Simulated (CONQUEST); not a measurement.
**Converge calculation, with input and output: WS$_{2}$**

System: WS$_{2}$ (P1, 12 atoms in the cell).
Method: Kohn-Sham DFT of a periodic cell, PBE, PseudoDojo NC PBE, no spin polarisation (CONQUEST 1.3).

The structure derives from an entry of the Crystallography Open Database. It belongs to a series of runs on one base structure; here: scf_tolerance = 1e-07.

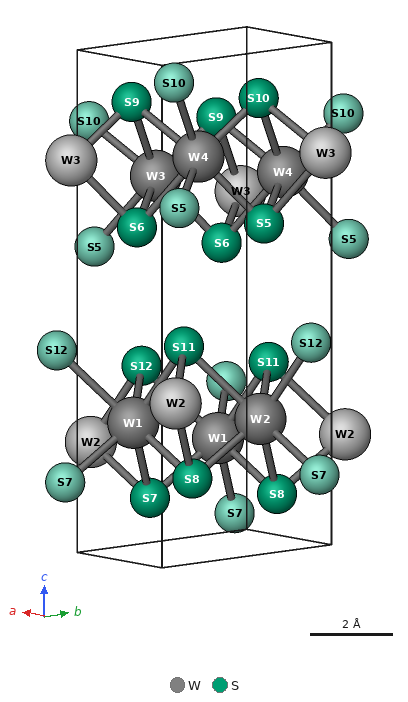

**Figure 1.** The structure (ball-and-stick view of the cell of the calculation, seen at an oblique angle; neighbours outside the cell are drawn fainter; atoms are numbered from 1 in the order of the input). Near neighbours in the crystal (not all of them lie inside the picture): W has 6 S at 2.20 to 2.61 Å; S has 3 W at 2.20 to 2.61 Å.

## Summary

- outcome: converged
- space group (tolerance 0.01 Å): P1 (1)
- electrons treated: 104
- free energy: −10663.3648 eV
- Fermi energy of the self-consistent step: −4.745 eV
- gap on the k-point mesh: 1.08 eV
- pressure: 5.25 GPa
- largest force (length of the vector): 4.669 eV/Å
- hardware: 1 thread of AMD EPYC (Zen 3), 24 GiB of memory available, shared host
- wall time: 3.6 min
- peak memory: 1.8 GiB

## Remarks

Spin–orbit coupling is left out, which matters for W.

## Input file
```
IO.Title WS2
IO.Coordinates coords.dat
IO.FractionalAtomicCoords T
IO.Iprint 2
IO.Iprint_init 1
General.NumberOfSpecies 2
General.PseudopotentialType hamann
AtomMove.TypeOfRun static
AtomMove.FullStress T
Grid.GridCutoff 120
DM.SolutionMethod diagon
Diag.MPMesh T
Diag.GammaCentred T
Diag.MPMeshX 5
Diag.MPMeshY 3
Diag.MPMeshZ 2
Diag.kT 0.00183747
minE.SCTolerance 1e-07
SC.MaxIters 100
IO.AtomChargeOutput T
SC.KerkerPreCondition T
SC.KerkerFactor 0.3
SC.LinearMixingFactor 0.3
%block ChemicalSpeciesLabel
1 183.850 W
2 32.070 S
%endblock
```

Run as:
```bash
OMP_NUM_THREADS=1 Conquest
```

## Output
```
Simulation cell dimensions:     6.0093 a0 x    10.4085 a0 x    23.6216 a0

      Atomic coordinates (a0)
         Atom         X         Y         Z  Species
            1    0.0264    3.4628    5.7325        1
            2    3.0311    8.6670    5.7325        1
            3    2.7837    2.0443   17.8808        1
            4    5.7884    7.2485   17.8808        1
            5    2.7114    8.6141   14.9627        2
            6    5.7161    3.4098   14.9627        2
            7    2.9834    1.8428    2.7410        2
            8    5.9881    7.0470    2.7410        2
            9    0.2014    3.5118   20.7885        2
           10    3.2061    8.7160   20.7885        2
           11    0.2051    6.7313    8.9530        2
           12    3.2097    1.5271    8.9530        2

         Monkhorst-Pack mesh:   5 x   3 x   2 gamma-centred
        This calculation includes non-local pseudopotentials,
         with a maximum core radius of      7.96707561

    Job title: WS2
    Job to be run: static calculation

    Ground state search:
      Support functions represented with PAO basis
      1:1 PAO to SF mapping
      Non-spin-polarised electrons
      Solving for the K matrix using diagonalisation
      Using Fermi-Dirac smearing

    Integration grid size:     32 x   60 x  120

    Integration grid spacing:  0.188 a0 x 0.173 a0 x 0.197 a0

    Number of species:  2
    --------------------------------------------------------
    |   #  mass (au)  Charge (e)  SF Rad (a0)  NSF  Label  |
    --------------------------------------------------------
    |   1    183.850      14.000        8.268   19  W      |
    |   2     32.070       6.000        6.299   13  S      |
    --------------------------------------------------------
          SCF tolerance:                 0.00000010
          SCF iterations:               100

    The functional used will be GGA PBE96

           radial cut-off to be used is taken to be max PAO cut-off radius for this species:    7.967076

           greatest ang. mom. for making density from PAOs:  2

           radial cut-off to be used is taken to be max PAO cut-off radius for this species:    6.083497

           greatest ang. mom. for making density from PAOs:  2
    Minimum blocs/proc is     3600. Maximum blocs/proc is     3600
    set_atom_dens: In set_atomic_density, electrons :     104.000000000000
 matrix_size & matrix_size_padH =          180         180

    Screened ion int: energy:    -278.571039440980 Ha

    new_SC_potl: Starting.  Tolerance:  0.10000E-06

    PulayMixSC: Starting Pulay mixing, A_up =  0.300 A_dn =  0.300
    PulayMixSC: Spin non-polarised calculation.
    PulayMixSC: with Kerker preconditioning, q0 =  0.300
          Harris-Foulkes Energy            :      -391.910433127650720 Ha
          (TS=0 as O(N) or entropic contribution is negligible)
          DFT Total Energy                 :      -391.799872892113513 Ha
          Total number of electrons        :       103.999999999996092
    PulayMixSC: Pulay iteration     1 residual:              0.15970E-02
          Harris-Foulkes Energy            :      -391.893309265934136 Ha
          (TS=0 as O(N) or entropic contribution is negligible)
          DFT Total Energy                 :      -391.837232350090403 Ha
          Total number of electrons        :       104.000023953701586
    PulayMixSC: Pulay iteration     2 residual:              0.12166E-02
          Harris-Foulkes Energy            :      -391.873789898147891 Ha
          (TS=0 as O(N) or entropic contribution is negligible)
          DFT Total Energy                 :      -391.862272884018637 Ha
          Total number of electrons        :       104.000088706824187
    PulayMixSC: Pulay iteration     3 residual:              0.34882E-03
          Harris-Foulkes Energy            :      -391.872110684696167 Ha
          (TS=0 as O(N) or entropic contribution is negligible)
          DFT Total Energy                 :      -391.870575733723967 Ha
          Total number of electrons        :       104.000074773623609
    PulayMixSC: Pulay iteration     4 residual:              0.17896E-03
          Harris-Foulkes Energy            :      -391.871742610471699 Ha
          (TS=0 as O(N) or entropic contribution is negligible)
          DFT Total Energy                 :      -391.870063100955406 Ha
          Total number of electrons        :       104.000083462699592
    PulayMixSC: Pulay iteration     5 residual:              0.98585E-04
          Harris-Foulkes Energy            :      -391.871468179752640 Ha
          (TS=0 as O(N) or entropic contribution is negligible)
          DFT Total Energy                 :      -391.871010212253850 Ha
          Total number of electrons        :       104.000081373852097
    PulayMixSC: Pulay iteration     6 residual:              0.50703E-04
          Harris-Foulkes Energy            :      -391.871446593989845 Ha
          (TS=0 as O(N) or entropic contribution is negligible)
          DFT Total Energy                 :      -391.871209295152880 Ha
          Total number of electrons        :       104.000083438960928
    PulayMixSC: Pulay iteration     7 residual:              0.39332E-04
          Harris-Foulkes Energy            :      -391.871427382565912 Ha
          (TS=0 as O(N) or entropic contribution is negligible)
          DFT Total Energy                 :      -391.871395169497930 Ha
          Total number of electrons        :       104.000082427933009
    PulayMixSC: Pulay iteration     8 residual:              0.17043E-04
          Harris-Foulkes Energy            :      -391.871432895602652 Ha
          (TS=0 as O(N) or entropic contribution is negligible)
          DFT Total Energy                 :      -391.871413738185367 Ha
          Total number of electrons        :       104.000081595433841
    PulayMixSC: Pulay iteration     9 residual:              0.10326E-04
          Harris-Foulkes Energy            :      -391.871433625489033 Ha
          (TS=0 as O(N) or entropic contribution is negligible)
          DFT Total Energy                 :      -391.871415798147495 Ha
          Total number of electrons        :       104.000081516020785
    PulayMixSC: Pulay iteration    10 residual:              0.89255E-05
          Harris-Foulkes Energy            :      -391.871433277388292 Ha
          (TS=0 as O(N) or entropic contribution is negligible)
          DFT Total Energy                 :      -391.871421672731458 Ha
          Total number of electrons        :       104.000081554000076
    PulayMixSC: Pulay iteration    11 residual:              0.37422E-05
          Harris-Foulkes Energy            :      -391.871432211139961 Ha
          (TS=0 as O(N) or entropic contribution is negligible)
          DFT Total Energy                 :      -391.871423724448562 Ha
          Total number of electrons        :       104.000081678104848
    PulayMixSC: Pulay iteration    12 residual:              0.25233E-05
          Harris-Foulkes Energy            :      -391.871432051252953 Ha
          (TS=0 as O(N) or entropic contribution is negligible)
          DFT Total Energy                 :      -391.871424101428659 Ha
          Total number of electrons        :       104.000081664657017
    PulayMixSC: Pulay iteration    13 residual:              0.23847E-05
          Harris-Foulkes Energy            :      -391.871431348198939 Ha
          (TS=0 as O(N) or entropic contribution is negligible)
          DFT Total Energy                 :      -391.871425694830180 Ha
          Total number of electrons        :       104.000081566929225
    PulayMixSC: Pulay iteration    14 residual:              0.19098E-05
          Harris-Foulkes Energy            :      -391.871430570217285 Ha
          (TS=0 as O(N) or entropic contribution is negligible)
          DFT Total Energy                 :      -391.871427088698113 Ha
          Total number of electrons        :       104.000081617368963
    PulayMixSC: Pulay iteration    15 residual:              0.15515E-05
          Harris-Foulkes Energy            :      -391.871430258266514 Ha
          (TS=0 as O(N) or entropic contribution is negligible)
          DFT Total Energy                 :      -391.871427593561407 Ha
          Total number of electrons        :       104.000081620942652
    PulayMixSC: Pulay iteration    16 residual:              0.14091E-05
          Harris-Foulkes Energy            :      -391.871430073221688 Ha
          (TS=0 as O(N) or entropic contribution is negligible)
          DFT Total Energy                 :      -391.871427938272518 Ha
          Total number of electrons        :       104.000081616336686
    PulayMixSC: Pulay iteration    17 residual:              0.13104E-05
          Harris-Foulkes Energy            :      -391.871429471365559 Ha
          (TS=0 as O(N) or entropic contribution is negligible)
          DFT Total Energy                 :      -391.871429273826209 Ha
          Total number of electrons        :       104.000081591588540
    PulayMixSC: Pulay iteration    18 residual:              0.59020E-06
          Harris-Foulkes Energy            :      -391.871429458948967 Ha
          (TS=0 as O(N) or entropic contribution is negligible)
          DFT Total Energy                 :      -391.871429300848774 Ha
          Total number of electrons        :       104.000081604936213
    PulayMixSC: Pulay iteration    19 residual:              0.49142E-06
          Harris-Foulkes Energy            :      -391.871429449634434 Ha
          (TS=0 as O(N) or entropic contribution is negligible)
          DFT Total Energy                 :      -391.871429319566516 Ha
          Total number of electrons        :       104.000081607401697
    PulayMixSC: Pulay iteration    20 residual:              0.43699E-06
          Harris-Foulkes Energy            :      -391.871429414891850 Ha
          (TS=0 as O(N) or entropic contribution is negligible)
          DFT Total Energy                 :      -391.871429395047358 Ha
          Total number of electrons        :       104.000081591047945
    PulayMixSC: Pulay iteration    21 residual:              0.19401E-06
          Harris-Foulkes Energy            :      -391.871429411885117 Ha
          (TS=0 as O(N) or entropic contribution is negligible)
          DFT Total Energy                 :      -391.871429403797549 Ha
          Total number of electrons        :       104.000081599442680
    PulayMixSC: Pulay iteration    22 residual:              0.11576E-06
          Harris-Foulkes Energy            :      -391.871429411655583 Ha
          (TS=0 as O(N) or entropic contribution is negligible)
          DFT Total Energy                 :      -391.871429404909350 Ha
          Total number of electrons        :       104.000081600886759
    PulayMixSC: Pulay iteration    23 residual:              0.98844E-07
    PulayMixSC: Reached SCF tolerance of  0.98844E-07 after     23 iterations
      | Number of electrons      =       104.000082
      |* band energy as 2Tr[K.H] =       -92.340504501734614 Ha
      |  screened ion-ion energy =      -278.571039440979973 Ha
      |  Ha correction           =         0.764458695633869 Ha
      |  XC correction           =       -21.724344773322073 Ha
      |* Harris-Foulkes energy   =      -391.871429411655583 Ha
      |* DFT total energy        =      -391.871429404909350 Ha
      |  estimated accuracy      =        -0.000000006746234 Ha

    force: Forces on atoms (Ha/a0)
    force:  Atom   X              Y              Z
    force:     1   0.0071661958  -0.0049715239   0.0315023035
    force:     2   0.0071661958  -0.0049715239   0.0315023035
    force:     3   0.0434930305  -0.0781621719  -0.0155596325
    force:     4   0.0434930305  -0.0781621719  -0.0155596325
    force:     5   0.0134266584   0.0386604675  -0.0299933781
    force:     6   0.0134266584   0.0386604675  -0.0299933781
    force:     7   0.0048415066  -0.0104903393   0.0002500696
    force:     8   0.0048415066  -0.0104903393   0.0002500696
    force:     9  -0.0569414620   0.0397280409   0.0432845531
    force:    10  -0.0569414620   0.0397280409   0.0432845531
    force:    11  -0.0121429354   0.0155353514  -0.0297768826
    force:    12  -0.0121429354   0.0155353514  -0.0297768826

    force: Maximum force :        0.07816217(Ha/a0) on atom         4 in y direction
    force: Force Residual:        0.05771952 Ha/a0
    force: Total stress:         -7.23575691     1.22442010     9.84288440 GPa
                             1.22442010    -1.99556120    -3.23380648
                             9.84288440    -3.23380648    -6.53153059
    force: Average pressure:      5.25428290 GPa

    force: Finished force
    get_E_and_F: Change in energy during last step of electronic optimisation:  0.22953E-09

    BIBLIOGRAPHY: Please consider citing the following references in the conquest.bib file

    CONQUEST:         Bowler2002pt, Miyazaki2004, Nakata2020
    Basis:            Bowler2019
    DM:               Bowler:2006xr
    Pseudopotentials: Hamann2013, Bowler2019
    XC functional:    Perdew1996
```

## File coords.dat
```
    6.0093290763     0.0000000000     0.0000000000
    0.0000000000    10.4084632794     0.0000000000
    0.0000000000     0.0000000000    23.6215765578
12
  0.0043965000   0.3326885000   0.2426810000 1 T T T
  0.5043965000   0.8326885000   0.2426810000 1 T T T
  0.4632340000   0.1964090000   0.7569680000 1 T T T
  0.9632340000   0.6964090000   0.7569680000 1 T T T
  0.4511995000   0.8276025000   0.6334340000 2 T T T
  0.9511995000   0.3276025000   0.6334340000 2 T T T
  0.4964625000   0.1770445000   0.1160400000 2 T T T
  0.9964625000   0.6770445000   0.1160400000 2 T T T
  0.0335225000   0.3373975000   0.8800640000 2 T T T
  0.5335225000   0.8373975000   0.8800640000 2 T T T
  0.0341270000   0.6467170000   0.3790170000 2 T T T
  0.5341270000   0.1467170000   0.3790170000 2 T T T
```

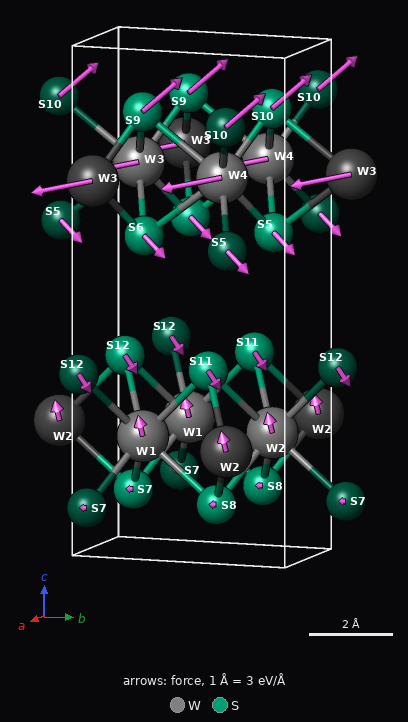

**Figure 2.** Forces on the atoms as pink arrows (ball-and-stick view of the cell of the calculation, seen slightly off an axis; neighbours outside the cell are drawn fainter; atoms are numbered from 1 in the order of the input). The largest act on W3, W4 (4.67 eV/Å); S9, S10 (4.21 eV/Å); S5, S6 (2.61 eV/Å); S11, S12 (1.84 eV/Å), among others. The geometry is not a stationary point of this energy.
